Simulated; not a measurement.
# AlN (P6_3mc): the host for defect calculations, part 2 of 3

Aim: the runs on the perfect crystal AlN (P6_3mc) that a defect calculation needs first.

Plane-wave PAW DFT, PBE; relaxation of the host's cell and atoms (the session's first sound run).

So far. Step 3 (Dielectric tensors of the host): The principal values of the electronic dielectric tensor are 4.48, 4.48 and 4.70. The principal values of the static dielectric tensor are 8.29, 8.29 and 9.84.

### 5. Self-consistent run

This step: plane-wave PAW DFT, PBE; single point of the defect-free supercell, a test of its k-points.

System of this step: AlN (P6_3mc). The cell holds 96 atoms: 48 Al and 48 N. Its edges and angles: a = 10.844 Å, b = 10.844 Å, c = 10.036 Å, α = 90.0°, β = 90.0°, γ = 120.0°.

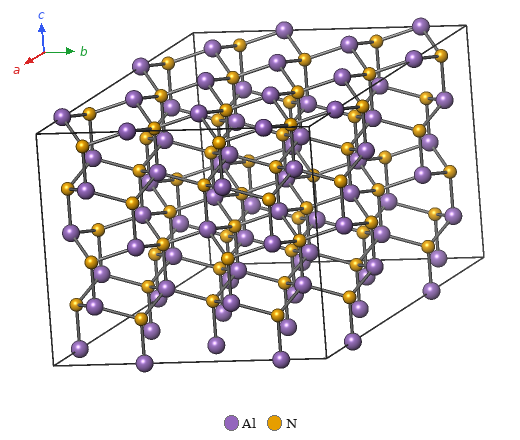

The cell of this step (aluminium purple, nitrogen orange). Some periodic images of atoms are drawn too.

Contents of pristine.sampling/input.yaml:

```yaml
crystal:
  lattice:
    - [9.3908849774, 5.4218299696, 0.0]
    - [-9.3908849774, 5.4218299696, 0.0]
    - [0.0, 0.0, 10.0355826742]
  atoms:
    - { symbol: Al, position: [0.0, 0.1666666666, 0.2501094868] }
    - { symbol: Al, position: [0.1666666666, 0.0, 0.2501094868] }
    - { symbol: Al, position: [0.3333333334, 0.3333333333, 0.2501094868] }
    - { symbol: Al, position: [0.0, 0.3333333334, 0.5001094815] }
    - { symbol: Al, position: [0.1666666666, 0.1666666667, 0.5001094815] }
    - { symbol: Al, position: [0.3333333334, 0.0, 0.5001094815] }
    - { symbol: "N", position: [0.0, 0.3333333334, 0.1908855162] }
    - { symbol: "N", position: [0.1666666666, 0.1666666667, 0.1908855162] }
    - { symbol: "N", position: [0.3333333334, 0.0, 0.1908855162] }
    - { symbol: "N", position: [0.0, 0.1666666666, 0.4408855154] }
    - { symbol: "N", position: [0.1666666666, 0.0, 0.4408855154] }
    - { symbol: "N", position: [0.3333333334, 0.3333333333, 0.4408855154] }
    - { symbol: Al, position: [0.0, 0.1666666666, 0.7501094868] }
    - { symbol: Al, position: [0.1666666666, 0.0, 0.7501094868] }
    - { symbol: Al, position: [0.3333333334, 0.3333333333, 0.7501094868] }
    - { symbol: Al, position: [0.0, 0.3333333334, 1.0001094815] }
    - { symbol: Al, position: [0.1666666666, 0.1666666667, 1.0001094815] }
    - { symbol: Al, position: [0.3333333334, 0.0, 1.0001094815] }
    - { symbol: "N", position: [0.0, 0.3333333334, 0.6908855163] }
    - { symbol: "N", position: [0.1666666666, 0.1666666667, 0.6908855163] }
    - { symbol: "N", position: [0.3333333334, 0.0, 0.6908855163] }
    - { symbol: "N", position: [0.0, 0.1666666666, 0.9408855154] }
    - { symbol: "N", position: [0.1666666666, 0.0, 0.9408855154] }
    - { symbol: "N", position: [0.3333333334, 0.3333333333, 0.9408855154] }
    - { symbol: Al, position: [0.0, 0.6666666666, 0.2501094868] }
    - { symbol: Al, position: [0.1666666666, 0.5, 0.2501094868] }
    - { symbol: Al, position: [0.3333333334, 0.8333333333, 0.2501094868] }
    - { symbol: Al, position: [0.0, 0.8333333333, 0.5001094815] }
    - { symbol: Al, position: [0.1666666666, 0.6666666667, 0.5001094815] }
    - { symbol: Al, position: [0.3333333334, 0.5, 0.5001094815] }
    - { symbol: "N", position: [0.0, 0.8333333333, 0.1908855162] }
    - { symbol: "N", position: [0.1666666666, 0.6666666667, 0.1908855162] }
    - { symbol: "N", position: [0.3333333334, 0.5, 0.1908855162] }
    - { symbol: "N", position: [0.0, 0.6666666666, 0.4408855154] }
    - { symbol: "N", position: [0.1666666666, 0.5, 0.4408855154] }
    - { symbol: "N", position: [0.3333333334, 0.8333333333, 0.4408855154] }
    - { symbol: Al, position: [0.0, 0.6666666666, 0.7501094868] }
    - { symbol: Al, position: [0.1666666666, 0.5, 0.7501094868] }
    - { symbol: Al, position: [0.3333333334, 0.8333333333, 0.7501094868] }
    - { symbol: Al, position: [0.0, 0.8333333333, 1.0001094815] }
    - { symbol: Al, position: [0.1666666666, 0.6666666667, 1.0001094815] }
    - { symbol: Al, position: [0.3333333334, 0.5, 1.0001094815] }
    - { symbol: "N", position: [0.0, 0.8333333333, 0.6908855163] }
    - { symbol: "N", position: [0.1666666666, 0.6666666667, 0.6908855163] }
    - { symbol: "N", position: [0.3333333334, 0.5, 0.6908855163] }
    - { symbol: "N", position: [0.0, 0.6666666666, 0.9408855154] }
    - { symbol: "N", position: [0.1666666666, 0.5, 0.9408855154] }
    - { symbol: "N", position: [0.3333333334, 0.8333333333, 0.9408855154] }
    - { symbol: Al, position: [0.5, 0.1666666666, 0.2501094868] }
    - { symbol: Al, position: [0.6666666666, 0.0, 0.2501094868] }
    - { symbol: Al, position: [0.8333333333, 0.3333333333, 0.2501094868] }
    - { symbol: Al, position: [0.5, 0.3333333334, 0.5001094815] }
    - { symbol: Al, position: [0.6666666666, 0.1666666667, 0.5001094815] }
    - { symbol: Al, position: [0.8333333333, 0.0, 0.5001094815] }
    - { symbol: "N", position: [0.5, 0.3333333334, 0.1908855162] }
    - { symbol: "N", position: [0.6666666666, 0.1666666667, 0.1908855162] }
    - { symbol: "N", position: [0.8333333333, 0.0, 0.1908855162] }
    - { symbol: "N", position: [0.5, 0.1666666666, 0.4408855154] }
    - { symbol: "N", position: [0.6666666666, 0.0, 0.4408855154] }
    - { symbol: "N", position: [0.8333333333, 0.3333333333, 0.4408855154] }
    - { symbol: Al, position: [0.5, 0.1666666666, 0.7501094868] }
    - { symbol: Al, position: [0.6666666666, 0.0, 0.7501094868] }
    - { symbol: Al, position: [0.8333333333, 0.3333333333, 0.7501094868] }
    - { symbol: Al, position: [0.5, 0.3333333334, 1.0001094815] }
    - { symbol: Al, position: [0.6666666666, 0.1666666667, 1.0001094815] }
    - { symbol: Al, position: [0.8333333333, 0.0, 1.0001094815] }
    - { symbol: "N", position: [0.5, 0.3333333334, 0.6908855163] }
    - { symbol: "N", position: [0.6666666666, 0.1666666667, 0.6908855163] }
    - { symbol: "N", position: [0.8333333333, 0.0, 0.6908855163] }
    - { symbol: "N", position: [0.5, 0.1666666666, 0.9408855154] }
    - { symbol: "N", position: [0.6666666666, 0.0, 0.9408855154] }
    - { symbol: "N", position: [0.8333333333, 0.3333333333, 0.9408855154] }
    - { symbol: Al, position: [0.5, 0.6666666666, 0.2501094868] }
    - { symbol: Al, position: [0.6666666666, 0.5, 0.2501094868] }
    - { symbol: Al, position: [0.8333333333, 0.8333333333, 0.2501094868] }
    - { symbol: Al, position: [0.5, 0.8333333333, 0.5001094815] }
    - { symbol: Al, position: [0.6666666666, 0.6666666667, 0.5001094815] }
    - { symbol: Al, position: [0.8333333333, 0.5, 0.5001094815] }
    - { symbol: "N", position: [0.5, 0.8333333333, 0.1908855162] }
    - { symbol: "N", position: [0.6666666666, 0.6666666667, 0.1908855162] }
    - { symbol: "N", position: [0.8333333333, 0.5, 0.1908855162] }
    - { symbol: "N", position: [0.5, 0.6666666666, 0.4408855154] }
    - { symbol: "N", position: [0.6666666666, 0.5, 0.4408855154] }
    - { symbol: "N", position: [0.8333333333, 0.8333333333, 0.4408855154] }
    - { symbol: Al, position: [0.5, 0.6666666666, 0.7501094868] }
    - { symbol: Al, position: [0.6666666666, 0.5, 0.7501094868] }
    - { symbol: Al, position: [0.8333333333, 0.8333333333, 0.7501094868] }
    - { symbol: Al, position: [0.5, 0.8333333333, 1.0001094815] }
    - { symbol: Al, position: [0.6666666666, 0.6666666667, 1.0001094815] }
    - { symbol: Al, position: [0.8333333333, 0.5, 1.0001094815] }
    - { symbol: "N", position: [0.5, 0.8333333333, 0.6908855163] }
    - { symbol: "N", position: [0.6666666666, 0.6666666667, 0.6908855163] }
    - { symbol: "N", position: [0.8333333333, 0.5, 0.6908855163] }
    - { symbol: "N", position: [0.5, 0.6666666666, 0.9408855154] }
    - { symbol: "N", position: [0.6666666666, 0.5, 0.9408855154] }
    - { symbol: "N", position: [0.8333333333, 0.8333333333, 0.9408855154] }
basis:
  ecutwfc: 420
  xc_grid: 2
hamiltonian:
  xc: pbe
kpoints:
  mp_grid: { grid: [1, 1, 1] }
scf:
  occupations: { method: fermi_dirac, width: 0.01 }
  max_iter: 80
```

Launch:

```bash
$ dft run input.yaml --threads 4 --pin off --max-ram 9420MiB --backend cpu --events-out ev --progress --plain --runs-dir out
```

Numbers of over 12 decimals in the logs are rounded to 6 here.

Output:

```text
[...]
Crystal: 96 atoms, lattice volume = 1021.939 Å³
Basis set: ecut = 420 eV, 20001 PW (Γ), exchange–correlation on 150×150×144 points (8 copies of the dense FFT grid, shifted against one another)
Bands: 288, of which v1, the nominal top of the filled ones, is band 192 counted from 1 (191 counted from 0)
Symmetry: 288 space group operations
[...]
k-points: 1
[...]
SCF iter   1: F=—  HF=-44363.718697 eV  |F-HF|=—  |Δ(HF+E_count)|=         —  Δρ=7.34e-4  dr2=1.51e-3  ethr=1.77e-3  ⟨swp⟩=6.0  Hψ=1324  notcnv=0  defer=13
[...]
SCF iter   3: F=—  HF=-44363.717569 eV  |F-HF|=—  |Δ(HF+E_count)|=   2.66e-3  Δρ=1.72e-4  dr2=2.02e-4  ethr=1.73e-7  ⟨swp⟩=2.0  Hψ=402  notcnv=0  defer=18
automatic band count: iteration 3 solves 222 bands in place of 288: the levels show a gap, and the empty bands left out lie too high to hold charge; the band table lists the bands solved (type scf.n_extra_bands for more)
SCF iter   4: F=—  HF=-44363.717646 eV  |F-HF|=—  |Δ(HF+E_count)|=   7.65e-5  Δρ=5.39e-5  dr2=2.30e-5  ethr=5.27e-8  ⟨swp⟩=2.0  Hψ=317  notcnv=0  defer=18
[...]
SCF iter   6: F=-44363.717645 eV  HF=-44363.717645 eV  |F-HF|=1.27e-7  |Δ(HF+E_count)|=   4.29e-8  Δρ=4.69e-6  dr2=1.80e-7  ethr=2.60e-10  ⟨swp⟩=2.0  Hψ=418  notcnv=0
SCF 1 converged in 6 iterations: F = -44363.717645 eV  dr2 = 1.80e-7
[...]
SCF converged after 6 iterations
Free energy (F): -44363.717645 eV
[...]
Internal energy: -44363.717645 eV  (E = F + TS)
E sigma→0 (E₀):  -44363.717645 eV
Fermi energy:    8.965824 eV
[...]
```

Elapsed: 4.2 s, on 4 threads of Arm Neoverse V1, shared host; peak memory 1.1 GiB.

This step gave:

| Item | Value |
| --- | --- |
| energy over dense mesh | 0.004932 eV/atom |

### 6. Defect free supercell relaxed from its symmetric sites

This cell, the one that will hold the defects, is built from the relaxed host. Its coarser k-points can move the atoms a little, so it is relaxed from the symmetric sites, as the reference for the test of stability.

This step: plane-wave PAW DFT, PBE; relaxation of the defect-free supercell from its symmetric sites.

pristine.symmetric/input.yaml, as its differences from pristine.sampling/input.yaml of step 5:

```diff
@@ -112 +112,12 @@
   max_iter: 80
+output:
+  forces: true
+relax:
+  f_tol: 0.01
+  max_steps: 60
+  escape_saddle: false
+checkpoint:
+  write: "../pristine.symmetric.run"
+  compress: false
+  write_wavefunctions: false
+  write_every: 100000
```

Output:

```text
[...]
Crystal: 96 atoms, lattice volume = 1021.939 Å³
Basis set: ecut = 420 eV, 20001 PW (Γ), exchange–correlation on 150×150×144 points (8 copies of the dense FFT grid, shifted against one another)
Bands: 288, of which v1, the nominal top of the filled ones, is band 192 counted from 1 (191 counted from 0)
Symmetry: 288 space group operations
[...]
k-points: 1
[...]
SCF iter   1: F=—  HF=-44363.718697 eV  |F-HF|=—  |Δ(HF+E_count)|=         —  Δρ=7.34e-4  dr2=1.51e-3  ethr=1.77e-3  ⟨swp⟩=6.0  Hψ=1324  notcnv=0  defer=13
[...]
SCF iter   6: F=-44363.717645 eV  HF=-44363.717645 eV  |F-HF|=1.23e-7  |Δ(HF+E_count)|=   8.05e-8  Δρ=4.62e-6  dr2=1.74e-7  ethr=2.63e-10  ⟨swp⟩=2.0  Hψ=628  notcnv=0
SCF 1 converged in 6 iterations: F = -44363.717645 eV  dr2 = 1.74e-7
[...]
relax step   1: F+E_penalty+E_count = -44363.71764484 eV  Δ(F+E_penalty+E_count) = +0.000e0 eV  max|allowed force component| = 9.724e-3 eV/Å  Δτ_max = 0.0000 Å  (6 SCF iters, dr2 threshold 2.50e-6 eV, accepted)
[...]
SCF iter   3: F=-44363.717645 eV  HF=-44363.717645 eV  |F-HF|=9.71e-9  |Δ(HF+E_count)|=   1.35e-8  Δρ=1.84e-6  dr2=1.36e-8  ethr=9.92e-12  ⟨swp⟩=1.0  Hψ=684  notcnv=0
SCF 2 converged in 3 iterations: F = -44363.717645 eV  dr2 = 1.36e-8
relax step   2: F+E_penalty+E_count = -44363.71764492 eV  Δ(F+E_penalty+E_count) = -8.591e-8 eV  max|allowed force component| = 9.727e-3 eV/Å  Δτ_max = 0.0000 Å  (3 SCF iters, accepted)
SCF converged after 3 iterations
Free energy (F): -44363.717645 eV
[...]
Internal energy: -44363.717645 eV  (E = F + TS)
E sigma→0 (E₀):  -44363.717645 eV
Fermi energy:    8.965789 eV
[...]
--- Forces (eV/Å), atoms counted from 1 ---
  atom   1  Al    -0.00000000    -0.00000000    -0.00973125
  atom   2  Al     0.00000000    -0.00000000    -0.00973125
  atom   3  Al     0.00000000    -0.00000000    -0.00973125
  atom   4  Al    -0.00000000    -0.00000000    -0.00973125
  atom   5  Al     0.00000000    -0.00000000    -0.00973125
  atom   6  Al     0.00000000    -0.00000000    -0.00973125
  atom   7  N     -0.00000000     0.00000000     0.00972246
  atom   8  N     -0.00000000     0.00000000     0.00972246
  atom   9  N      0.00000000     0.00000000     0.00972246
  atom  10  N      0.00000000     0.00000000     0.00972246
  atom  11  N      0.00000000     0.00000000     0.00972246
  atom  12  N     -0.00000000     0.00000000     0.00972246
  atom  13  Al    -0.00000000    -0.00000000    -0.00973125
  atom  14  Al    -0.00000000    -0.00000000    -0.00973125
  atom  15  Al     0.00000000    -0.00000000    -0.00973125
  atom  16  Al    -0.00000000    -0.00000000    -0.00973125
  atom  17  Al     0.00000000    -0.00000000    -0.00973125
  atom  18  Al    -0.00000000    -0.00000000    -0.00973125
  atom  19  N      0.00000000     0.00000000     0.00972246
  atom  20  N     -0.00000000     0.00000000     0.00972246
  atom  21  N     -0.00000000     0.00000000     0.00972246
  atom  22  N      0.00000000     0.00000000     0.00972246
  atom  23  N      0.00000000     0.00000000     0.00972246
  atom  24  N      0.00000000     0.00000000     0.00972246
  atom  25  Al    -0.00000000    -0.00000000    -0.00973125
  atom  26  Al    -0.00000000    -0.00000000    -0.00973125
  atom  27  Al     0.00000000    -0.00000000    -0.00973125
  atom  28  Al     0.00000000    -0.00000000    -0.00973125
  atom  29  Al     0.00000000    -0.00000000    -0.00973125
  atom  30  Al    -0.00000000    -0.00000000    -0.00973125
  atom  31  N     -0.00000000     0.00000000     0.00972246
  atom  32  N     -0.00000000     0.00000000     0.00972246
  atom  33  N      0.00000000     0.00000000     0.00972246
  atom  34  N      0.00000000     0.00000000     0.00972246
  atom  35  N      0.00000000     0.00000000     0.00972246
  atom  36  N     -0.00000000     0.00000000     0.00972246
  atom  37  Al     0.00000000    -0.00000000    -0.00973125
  atom  38  Al     0.00000000    -0.00000000    -0.00973125
  atom  39  Al     0.00000000    -0.00000000    -0.00973125
  atom  40  Al     0.00000000    -0.00000000    -0.00973125
[...]
atom  85  Al     0.00000000    -0.00000000    -0.00973125
  atom  86  Al    -0.00000000    -0.00000000    -0.00973125
  atom  87  Al     0.00000000    -0.00000000    -0.00973125
  atom  88  Al     0.00000000    -0.00000000    -0.00973125
  atom  89  Al    -0.00000000    -0.00000000    -0.00973125
  atom  90  Al    -0.00000000    -0.00000000    -0.00973125
  atom  91  N      0.00000000     0.00000000     0.00972246
  atom  92  N      0.00000000     0.00000000     0.00972246
  atom  93  N     -0.00000000     0.00000000     0.00972246
  atom  94  N     -0.00000000     0.00000000     0.00972246
  atom  95  N     -0.00000000     0.00000000     0.00972246
  atom  96  N     -0.00000000     0.00000000     0.00972246
  max |Σ_I F_I| component: 4.22e-4 eV/Å
--- Relaxed structure (2 steps of the walk, 2 accepted, 0 SCFs on fresh bases) ---
  F+E_penalty+E_count = -44363.71764492 eV   max|allowed force component| = 9.727e-3 eV/Å
  atoms:
    - { symbol: Al, position: [-5.551115123125783e-17, 0.166667, 0.250109] }
    - { symbol: Al, position: [0.166667, -1.3877787807814457e-17, 0.250109] }
    - { symbol: Al, position: [0.333333, 0.333333, 0.250109] }
    - { symbol: Al, position: [-8.326672684688674e-17, 0.333333, 0.500109] }
    - { symbol: Al, position: [0.166667, 0.166667, 0.500109] }
    - { symbol: Al, position: [0.333333, -5.551115123125783e-17, 0.500109] }
    - { symbol: N, position: [-8.326672684688674e-17, 0.333333, 0.190886] }
    - { symbol: N, position: [0.166667, 0.166667, 0.190886] }
    - { symbol: N, position: [0.333333, -5.551115123125783e-17, 0.190886] }
    - { symbol: N, position: [-5.551115123125783e-17, 0.166667, 0.440886] }
    - { symbol: N, position: [0.166667, -1.3877787807814457e-17, 0.440886] }
    - { symbol: N, position: [0.333333, 0.333333, 0.440886] }
    - { symbol: Al, position: [-5.551115123125783e-17, 0.166667, 0.750109] }
    - { symbol: Al, position: [0.166667, -1.3877787807814457e-17, 0.750109] }
    - { symbol: Al, position: [0.333333, 0.333333, 0.750109] }
    - { symbol: Al, position: [-8.326672684688674e-17, 0.333333, 1.000109] }
    - { symbol: Al, position: [0.166667, 0.166667, 1.000109] }
    - { symbol: Al, position: [0.333333, -5.551115123125783e-17, 1.000109] }
    - { symbol: N, position: [-8.326672684688674e-17, 0.333333, 0.690886] }
    - { symbol: N, position: [0.166667, 0.166667, 0.690886] }
    - { symbol: N, position: [0.333333, -5.551115123125783e-17, 0.690886] }
    - { symbol: N, position: [-5.551115123125783e-17, 0.166667, 0.940886] }
    - { symbol: N, position: [0.166667, -1.3877787807814457e-17, 0.940886] }
    - { symbol: N, position: [0.333333, 0.333333, 0.940886] }
    - { symbol: Al, position: [-1.1102230246251565e-16, 0.666667, 0.250109] }
    - { symbol: Al, position: [0.166667, 0.5, 0.250109] }
    - { symbol: Al, position: [0.333333, 0.833333, 0.250109] }
    - { symbol: Al, position: [-1.1102230246251565e-16, 0.833333, 0.500109] }
    - { symbol: Al, position: [0.166667, 0.666667, 0.500109] }
    - { symbol: Al, position: [0.333333, 0.500000, 0.500109] }
    - { symbol: N, position: [-1.1102230246251565e-16, 0.833333, 0.190886] }
    - { symbol: N, position: [0.166667, 0.666667, 0.190886] }
    - { symbol: N, position: [0.333333, 0.500000, 0.190886] }
    - { symbol: N, position: [-1.1102230246251565e-16, 0.666667, 0.440886] }
    - { symbol: N, position: [0.166667, 0.5, 0.440886] }
    - { symbol: N, position: [0.333333, 0.833333, 0.440886] }
    - { symbol: Al, position: [-1.1102230246251565e-16, 0.666667, 0.750109] }
    - { symbol: Al, position: [0.166667, 0.5, 0.750109] }
    - { symbol: Al, position: [0.333333, 0.833333, 0.750109] }
    - { symbol: Al, position: [-1.1102230246251565e-16, 0.833333, 1.000109] }
    - { symbol: Al, position: [0.166667, 0.666667, 1.000109] }
    - { symbol: Al, position: [0.333333, 0.500000, 1.000109] }
    - { symbol: N, position: [-1.1102230246251565e-16, 0.833333, 0.690886] }
    - { symbol: N, position: [0.166667, 0.666667, 0.690886] }
    - { symbol: N, position: [0.333333, 0.500000, 0.690886] }
    - { symbol: N, position: [-1.1102230246251565e-16, 0.666667, 0.940886] }
    - { symbol: N, position: [0.166667, 0.5, 0.940886] }
    - { symbol: N, position: [0.333333, 0.833333, 0.940886] }
    - { symbol: Al, position: [0.500000, 0.166667, 0.250109] }
    - { symbol: Al, position: [0.666667, -1.1102230246251565e-16, 0.250109] }
    - { symbol: Al, position: [0.833333, 0.333333, 0.250109] }
    - { symbol: Al, position: [0.5, 0.333333, 0.500109] }
    - { symbol: Al, position: [0.666667, 0.166667, 0.500109] }
    - { symbol: Al, position: [0.833333, -5.551115123125783e-17, 0.500109] }
    - { symbol: N, position: [0.5, 0.333333, 0.190886] }
    - { symbol: N, position: [0.666667, 0.166667, 0.190886] }
    - { symbol: N, position: [0.833333, -5.551115123125783e-17, 0.190886] }
    - { symbol: N, position: [0.500000, 0.166667, 0.440886] }
    - { symbol: N, position: [0.666667, -1.1102230246251565e-16, 0.440886] }
    - { symbol: N, position: [0.833333, 0.333333, 0.440886] }
    - { symbol: Al, position: [0.500000, 0.166667, 0.750109] }
    - { symbol: Al, position: [0.666667, -1.1102230246251565e-16, 0.750109] }
    - { symbol: Al, position: [0.833333, 0.333333, 0.750109] }
    - { symbol: Al, position: [0.5, 0.333333, 1.000109] }
    - { symbol: Al, position: [0.666667, 0.166667, 1.000109] }
    - { symbol: Al, position: [0.833333, -5.551115123125783e-17, 1.000109] }
    - { symbol: N, position: [0.5, 0.333333, 0.690886] }
    - { symbol: N, position: [0.666667, 0.166667, 0.690886] }
    - { symbol: N, position: [0.833333, -5.551115123125783e-17, 0.690886] }
    - { symbol: N, position: [0.500000, 0.166667, 0.940886] }
    - { symbol: N, position: [0.666667, -1.1102230246251565e-16, 0.940886] }
    - { symbol: N, position: [0.833333, 0.333333, 0.940886] }
    - { symbol: Al, position: [0.500000, 0.666667, 0.250109] }
    - { symbol: Al, position: [0.666667, 0.500000, 0.250109] }
    - { symbol: Al, position: [0.833333, 0.833333, 0.250109] }
    - { symbol: Al, position: [0.500000, 0.833333, 0.500109] }
    - { symbol: Al, position: [0.666667, 0.666667, 0.500109] }
    - { symbol: Al, position: [0.833333, 0.500000, 0.500109] }
    - { symbol: N, position: [0.500000, 0.833333, 0.190886] }
    - { symbol: N, position: [0.666667, 0.666667, 0.190886] }
    - { symbol: N, position: [0.833333, 0.500000, 0.190886] }
    - { symbol: N, position: [0.500000, 0.666667, 0.440886] }
    - { symbol: N, position: [0.666667, 0.500000, 0.440886] }
    - { symbol: N, position: [0.833333, 0.833333, 0.440886] }
    - { symbol: Al, position: [0.500000, 0.666667, 0.750109] }
    - { symbol: Al, position: [0.666667, 0.500000, 0.750109] }
    - { symbol: Al, position: [0.833333, 0.833333, 0.750109] }
    - { symbol: Al, position: [0.500000, 0.833333, 1.000109] }
    - { symbol: Al, position: [0.666667, 0.666667, 1.000109] }
    - { symbol: Al, position: [0.833333, 0.500000, 1.000109] }
    - { symbol: N, position: [0.500000, 0.833333, 0.690886] }
    - { symbol: N, position: [0.666667, 0.666667, 0.690886] }
    - { symbol: N, position: [0.833333, 0.500000, 0.690886] }
    - { symbol: N, position: [0.500000, 0.666667, 0.940886] }
    - { symbol: N, position: [0.666667, 0.500000, 0.940886] }
    - { symbol: N, position: [0.833333, 0.833333, 0.940886] }
```

Elapsed: 8.6 s, on 4 threads; peak memory 1.1 GiB; 32 s of CPU time.

Hardly anything moved in the relaxation; the energy changed by under 0.2 meV an atom.

(Continued in part 3 of 3.)

[Logs are printed without paths, hosts, clocks, repeated set-up lines and the standing remarks that a program may print on its own settings, such as how far it seeks lower states.]

[Hosts, paths, dates, database ids (printed as entryN), source tags and the programs' standing remarks are cut or masked in the printed files.]

[Runs of the host that timed out are not shown.]

[For some hosts the program warned that the k-mesh of the response run may be too coarse for force constants and the static dielectric constant; such warnings are not always shown.]
